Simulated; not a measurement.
## Field-gradient calculation, with input and output: Li3RhH4

The run: field-gradient calculation of Li3RhH4 (Cmcm, 16 atoms in the cell). Method and program: DFT, r2SCAN, plane-wave PAW, default files, scalar-relativistic, frozen cores, no spin polarisation.

The structure derives from a Materials Project entry. It belongs to a series of runs on one base structure; here: functional r2SCAN.

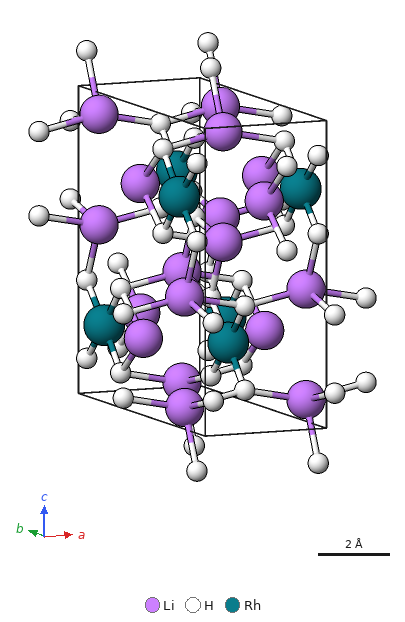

Figure 1. The structure (ball-and-stick view of the cell 2 times as large as that of the calculation, set on its symmetry axes, seen slightly off an axis; bonded neighbours outside the cell are drawn too).

The input:
```yaml
crystal:
  lattice:
    - [1.86713067, -4.43590848, 0.0]
    - [1.86713067, 4.43590848, 0.0]
    - [0.0, 0.0, 8.76663544]
  atoms:
    - { symbol: Li, position: [0.16199264, 0.83800736, 0.92957206] }
    - { symbol: Li, position: [0.83800736, 0.16199264, 0.07042794] }
    - { symbol: Li, position: [0.16199264, 0.83800736, 0.57042794] }
    - { symbol: Li, position: [0.83800736, 0.16199264, 0.42957206] }
    - { symbol: Li, position: [0.48791427, 0.51208573, 0.75] }
    - { symbol: Li, position: [0.51208573, 0.48791427, 0.25] }
    - { symbol: H, position: [0.93517305, 0.06482695, 0.62278103] }
    - { symbol: H, position: [0.06482695, 0.93517305, 0.37721897] }
    - { symbol: H, position: [0.93517305, 0.06482695, 0.87721897] }
    - { symbol: H, position: [0.06482695, 0.93517305, 0.12278103] }
    - { symbol: H, position: [0.66704952, 0.33295048, 0.88700795] }
    - { symbol: H, position: [0.33295048, 0.66704952, 0.11299205] }
    - { symbol: H, position: [0.66704952, 0.33295048, 0.61299205] }
    - { symbol: H, position: [0.33295048, 0.66704952, 0.38700795] }
    - { symbol: Rh, position: [0.79675088, 0.20324912, 0.75] }
    - { symbol: Rh, position: [0.20324912, 0.79675088, 0.25] }
kpoints:
  mp_grid: { grid: [9, 9, 4] }
scf:
  occupations: { method: fermi_dirac, width: 0.05 }
hamiltonian:
  xc: r2scan
  pseudopotentials: { kind: paw, frozen_core: stored }
output:
  forces: true
  stress: true
  populations: true
  efg: { quadrupole_moments_barn: { Li: -0.0401, H: 0.00285783 } }
```

Machine: 1 thread of Intel Xeon (Sapphire Rapids), 64 GiB of memory available, shared host.

Launched with:
```bash
dft run input.yaml --threads 1 --pin off --max-ram 3072MiB --backend cpu --events-out ev --progress --plain --runs-dir out
```

Log:
```
Rh: output.efg is read without spin–orbit coupling, which moves field gradients at and beside such atoms by some per cent and up to a factor of two; PAW files take it under magnetization.noncollinear and magnetization.spin_orbit
Engine: dft, x86_64-unknown-linux-gnu
Pseudopotentials: kind: paw
Pseudopotential: Li, paw, valence charge 3, recommended cutoff 500 eV (meta_gga), Li.paw
Pseudopotential: H, paw, valence charge 1, recommended cutoff 500 eV (meta_gga), H.paw
Pseudopotential: Rh, paw, valence charge 17, recommended cutoff 500 eV (meta_gga), Rh.paw
Functional definition: r2SCAN
  parameter k0 = 0.174
  parameter k1 = 0.065
  parameter a1 = 4.9479
  exchange = r2scan_x(k0 = k0, k1 = k1, a1 = a1)
  correlation = r2scan_c
Crystal: 16 atoms, lattice volume = 145.218 Å³
Basis set: ecut = 500 eV, 3697 PW (Γ), exchange–correlation on 144×144×256 points (64 copies of the dense FFT grid, shifted against one another)
Bands: 46, of which v1, the nominal top of the filled ones, is band 30 counted from 1 (29 counted from 0)
Symmetry: 8 space group operations
Space group: Cmcm (ITA 63), of the structure as read, at distance tolerance 5.3e-5 Å
k-points: 75 of 324
Non-local potential: Li, projectors of the file, l = 0: 3, l = 1: 2, l = 2: 1
Non-local potential: H, projectors of the file, l = 0: 2, l = 1: 1
Non-local potential: Rh, projectors of the file, l = 0: 3, l = 1: 2, l = 2: 2, l = 3: 1
PAW form: soft (Blöchl's): semilocal exchange-correlation on the pseudo side does not see the compensation charge
PAW frozen core: Rh, as the file was generated: the input asks for it (`frozen_core: stored`)
PAW one-centre angular grid: Li, 302 points (default); XC on 327 of its mesh's 2665 points in the sphere
PAW one-centre angular grid: H, 302 points (default); XC on 160 Gauss nodes
PAW one-centre angular grid: Rh, 590 points (default); XC on 160 Gauss nodes
Initial density: superposition of atomic densities (neutral atoms: chi_scale 0, normalization atom), corrected by the library's trained network
Initial wavefunctions: pseudopotential atomic-orbital guess
Functional: x = r2scan, c = r2scan; τ floored in thin density (d = 2e-4 eV/Å³)
SCF iter   1: F=—  HF=-14196.403789 eV  |F-HF|=—  |Δ(HF+E_count)|=         —  Δρ=8.98e-3  dr2=2.17e-1  dr2_τ=1.26e-1  ethr=1.77e-3  ⟨swp⟩=6.2  Hψ=14885  notcnv=0  defer=327
preconditioner: auto → Resta (q_TF=auto, 2.355 Å⁻¹)  ε∞=3.9  [insulator: Δε(μ)=0.810 eV  Ē_g=10.170 eV  σ=0.050 eV  W_gap=1.00  n_scr=36 (ndim 8)  ℏωp=17.4 eV  f_vac=0.003  D(μ)=0.00/eV (n_scr^D=0)  ε∞_Penn≈3.9]
SCF iter   2: F=—  HF=-14196.465551 eV  |F-HF|=—  |Δ(HF+E_count)|=   6.18e-2  Δρ=6.30e-3  dr2=3.55e-2  dr2_τ=9.57e-3  ethr=3.62e-4  ⟨swp⟩=2.0  Hψ=5743  notcnv=0  defer=700
SCF iter   3: F=—  HF=-14196.465403 eV  |F-HF|=—  |Δ(HF+E_count)|=   1.47e-4  Δρ=2.85e-3  dr2=1.30e-2  dr2_τ=2.01e-4  ethr=5.92e-5  ⟨swp⟩=2.0  Hψ=3909  notcnv=0  defer=700
SCF iter   4: F=—  HF=-14196.464755 eV  |F-HF|=—  |Δ(HF+E_count)|=   6.48e-4  Δρ=1.09e-3  dr2=1.57e-3  dr2_τ=8.44e-5  ethr=2.17e-5  ⟨swp⟩=1.7  Hψ=3239  notcnv=0  defer=700
SCF iter   5: F=—  HF=-14196.464761 eV  |F-HF|=—  |Δ(HF+E_count)|=   6.03e-6  Δρ=3.35e-4  dr2=1.47e-4  dr2_τ=7.40e-6  ethr=2.61e-6  ⟨swp⟩=2.7  Hψ=4660  notcnv=0  defer=700
SCF iter   6: F=—  HF=-14196.464795 eV  |F-HF|=—  |Δ(HF+E_count)|=   3.41e-5  Δρ=7.60e-5  dr2=1.26e-5  dr2_τ=2.55e-7  ethr=2.45e-7  ⟨swp⟩=2.6  Hψ=4574  notcnv=0  defer=700
SCF iter   7: F=—  HF=-14196.464979 eV  |F-HF|=—  |Δ(HF+E_count)|=   1.84e-4  Δρ=1.16e-5  dr2=2.22e-7  dr2_τ=7.07e-9  ethr=2.09e-8  ⟨swp⟩=2.0  Hψ=3794  notcnv=0  defer=700
SCF iter   8: F=-14196.464979 eV  HF=-14196.464979 eV  |F-HF|=7.22e-9  |Δ(HF+E_count)|=   1.79e-7  Δρ=3.30e-6  dr2=1.94e-8  dr2_τ=9.80e-10  ethr=1.67e-10  ⟨swp⟩=11.9  Hψ=17918  notcnv=0
SCF 1 converged in 8 iterations: F = -14196.464979 eV  dr2 = 1.94e-8
  greatest PAW one-centre occupation: 1.000 electrons in one spin orbital (limit 2), on the Rh atom at site 15 (counted from 0), in its partial waves of l = 1
SCF converged after 8 iterations
Free energy (F): -14196.464979 eV
Harris-Foulkes:  -14196.464979 eV  (|F-HF|=7.22e-9)
Internal energy: -14196.464917 eV  (E = F + TS)
E sigma→0 (E₀):  -14196.464948 eV
Entropy (-TS):   -0.000062 eV (-0.004 meV/atom)
Fermi energy:    5.238607 eV
--- Per-component energies (eV) ---
  E_band       = -1256.556869
  E_kinetic    = 1398.252310
  E_local      = -6895.650282  (includes V_loc(G=0)·N_el)
  E_nonlocal   = 521.291306
  E_hartree    = 2572.979279
  E_xc         = -573.909528
  E_vxc        = -828.089178  (∫ρ·V_xc dr)
  E_paw        = -7344.958933  (= ΣΔE_a)
  E_vpaw       = -652.719089  (= ΣTr[D̂ρ^β])
  E_aug_tail   = -0.001761  (compensation charges beyond the density's cutoff)
  E_vtau       = 54.390268  (kinetic-family band-sum trace: ∫τ·v_τ [+ j·A + Jᵃ·Aᵃ] dr)
  E_ewald      = -3874.467308
  E_smearing   = -0.000062  (= −TS)
  E_closure    = -0.000000  (closes the sum)
  Σ components = -14196.464979   (vs F -14196.464979, Δ=0.00e0)
--- Forces (eV/Å), atoms counted from 1 ---
  atom   1  Li     0.00000000    -0.00556184     0.00595528
  atom   2  Li     0.00000000     0.00556184    -0.00595528
  atom   3  Li     0.00000000    -0.00556184    -0.00595528
  atom   4  Li     0.00000000     0.00556184     0.00595528
  atom   5  Li     0.00000000    -0.02679576     0.00000000
  atom   6  Li     0.00000000     0.02679576     0.00000000
  atom   7  H      0.00000000     0.01032058     0.01693263
  atom   8  H      0.00000000    -0.01032058    -0.01693263
  atom   9  H      0.00000000     0.01032058    -0.01693263
  atom  10  H      0.00000000    -0.01032058     0.01693263
  atom  11  H      0.00000000    -0.00062272    -0.00070544
  atom  12  H      0.00000000     0.00062272     0.00070544
  atom  13  H      0.00000000    -0.00062272     0.00070544
  atom  14  H      0.00000000     0.00062272    -0.00070544
  atom  15  Rh     0.00000000    -0.03528075     0.00000000
  atom  16  Rh     0.00000000     0.03528075     0.00000000
  max |Σ_I F_I| component: 3.36e-18 eV/Å
--- Stress (GPa, compression-positive) ---
        0.298065       0.000000       0.000000
        0.000000       0.340255       0.000000
        0.000000       0.000000       0.326228
  P = ⅓ Tr σ = 0.3215 GPa (3.215 kbar)
--- PAW observables at the nuclei: V_zz in 10²¹ V/m², potentials from the cell's mean, atoms counted from 1 ---
  atom   1  Li V_zz =    +0.147771   η = 0.5866   by run symmetry: allowed   C_q = -0.1433 MHz
            electrostatic potential = -167.135184 V   contact ρ = none
  atom   2  Li V_zz =    +0.147771   η = 0.5866   by run symmetry: allowed   C_q = -0.1433 MHz
            electrostatic potential = -167.135184 V   contact ρ = none
  atom   3  Li V_zz =    +0.147771   η = 0.5866   by run symmetry: allowed   C_q = -0.1433 MHz
            electrostatic potential = -167.135184 V   contact ρ = none
  atom   4  Li V_zz =    +0.147771   η = 0.5866   by run symmetry: allowed   C_q = -0.1433 MHz
            electrostatic potential = -167.135184 V   contact ρ = none
  atom   5  Li V_zz =    -0.160222   η = 0.9791   by run symmetry: allowed   C_q = +0.1554 MHz
            electrostatic potential = -167.314710 V   contact ρ = none
  atom   6  Li V_zz =    -0.160222   η = 0.9791   by run symmetry: allowed   C_q = +0.1554 MHz
            electrostatic potential = -167.314710 V   contact ρ = none
  atom   7  H  V_zz =    +1.069477   η = 0.1842   by run symmetry: allowed   C_q = +0.0739 MHz
            electrostatic potential = -40.183146 V   contact ρ = none
  atom   8  H  V_zz =    +1.069477   η = 0.1842   by run symmetry: allowed   C_q = +0.0739 MHz
            electrostatic potential = -40.183146 V   contact ρ = none
  atom   9  H  V_zz =    +1.069477   η = 0.1842   by run symmetry: allowed   C_q = +0.0739 MHz
            electrostatic potential = -40.183146 V   contact ρ = none
  atom  10  H  V_zz =    +1.069477   η = 0.1842   by run symmetry: allowed   C_q = +0.0739 MHz
            electrostatic potential = -40.183146 V   contact ρ = none
  atom  11  H  V_zz =    +0.851591   η = 0.2839   by run symmetry: allowed   C_q = +0.0588 MHz
            electrostatic potential = -40.195876 V   contact ρ = none
  atom  12  H  V_zz =    +0.851591   η = 0.2839   by run symmetry: allowed   C_q = +0.0588 MHz
            electrostatic potential = -40.195876 V   contact ρ = none
  atom  13  H  V_zz =    +0.851591   η = 0.2839   by run symmetry: allowed   C_q = +0.0588 MHz
            electrostatic potential = -40.195876 V   contact ρ = none
  atom  14  H  V_zz =    +0.851591   η = 0.2839   by run symmetry: allowed   C_q = +0.0588 MHz
            electrostatic potential = -40.195876 V   contact ρ = none
  atom  15  Rh V_zz =   +19.179797   η = 0.0392   by run symmetry: allowed
            electrostatic potential = -7011.361565 V   contact ρ = none
  atom  16  Rh V_zz =   +19.179797   η = 0.0392   by run symmetry: allowed
            electrostatic potential = -7011.361565 V   contact ρ = none
--- Band table (eV; the first three rows and the last of 75) ---
  k-point 0: bands = ["-74.9194", "-74.9194", "-42.2671", "-42.2657", "-42.2363", "-42.2135", "-42.0712", "-42.0465", "-42.0464", "-42.0459", "-41.9009", "-41.9007", "-41.6712", "-41.6712", "-2.8331", "-1.6932", "-0.5911", "-0.4688", "-0.4218", "1.8986", "1.9040", "2.2262", "2.6819", "2.7615", "2.8284", "2.8780", "3.3310", "3.3666", "3.5515", "3.7484", "8.1813", "8.8998", "9.2393", "9.6288", "10.4115", "10.8096", "11.4192", "12.5311", "12.5373", "12.6375", "13.4542", "13.4938", "13.6426", "13.9389", "14.1110", "14.4761"]
  k-point 1: bands = ["-74.9194", "-74.9194", "-42.2670", "-42.2660", "-42.2332", "-42.2172", "-42.0674", "-42.0507", "-42.0458", "-42.0453", "-41.9008", "-41.9008", "-41.6712", "-41.6712", "-2.7340", "-2.0109", "-0.4672", "-0.4322", "-0.1309", "1.4834", "1.9967", "2.2308", "2.6916", "2.7775", "2.8278", "2.8622", "3.3341", "3.3598", "3.5811", "3.7197", "8.2840", "8.6589", "9.6554", "10.0363", "10.4890", "11.0016", "11.0769", "12.1639", "12.2976", "12.3901", "12.6394", "13.2511", "14.1674", "14.2314", "14.5610", "14.5945"]
  k-point 2: bands = ["-74.9194", "-74.9194", "-42.2666", "-42.2666", "-42.2254", "-42.2254", "-42.0588", "-42.0588", "-42.0454", "-42.0454", "-41.9008", "-41.9008", "-41.6712", "-41.6712", "-2.4452", "-2.4452", "-0.4526", "-0.4526", "0.6883", "0.6883", "2.1567", "2.1567", "2.7070", "2.7070", "2.8558", "2.8558", "3.3452", "3.3452", "3.6508", "3.6508", "8.4779", "8.4779", "10.1220", "10.1220", "11.0146", "11.0146", "11.5532", "11.5532", "11.5794", "11.5794", "12.8592", "12.8592", "13.9711", "13.9711", "15.0859", "15.0859"]
  k-point 74: bands = ["-74.9194", "-74.9194", "-42.2827", "-42.2827", "-42.2243", "-42.2243", "-42.0557", "-42.0557", "-42.0475", "-42.0475", "-41.8865", "-41.8865", "-41.6712", "-41.6712", "-1.5866", "-1.5866", "-1.0189", "-1.0189", "0.1798", "0.1798", "1.8789", "1.8789", "2.6864", "2.6864", "3.0056", "3.0056", "3.5613", "3.5613", "3.6177", "3.6177", "6.9885", "6.9885", "9.6512", "9.6512", "10.3076", "10.3076", "12.8956", "12.8956", "13.0813", "13.0813", "14.1468", "14.1468", "14.2542", "14.2542", "15.3416", "15.3416"]
--- Löwdin populations: 16 sites ---
  site symbol       q [e]
     0     Li      2.3518
     1     Li      2.3518
     2     Li      2.3518
     3     Li      2.3518
     4     Li      2.3650
     5     Li      2.3650
     6      H      1.3538
     7      H      1.3538
     8      H      1.3538
     9      H      1.3538
    10      H      1.3587
    11      H      1.3587
    12      H      1.3587
    13      H      1.3587
    14     Rh     17.3026
    15     Rh     17.3026
  spilling = 0.006796 (of n_electrons = 60.000000)
```

Key numbers:

| quantity | value |
| --- | --- |
| outcome | converged |
| space group (tolerance 0.01 Å) | Cmcm (63) |
| electrons treated | 60 |
| free energy | −14196.4650 eV |
| Fermi energy | 5.239 eV |
| pressure | 0.32 GPa |
| field gradient V_zz (10²¹ V/m²) | Li 0.15, Li 0.15, Li 0.15, Li 0.15, Li −0.16, Li −0.16, H 1.07, H 1.07 (the first 8 of 16 sites) |
| largest force (length of the vector), held atoms and coordinates included | 0.035 eV/Å |
| wall time | 42 s |
| peak memory | 1 GiB |

Warnings of the run: the field gradients leave out spin–orbit coupling.
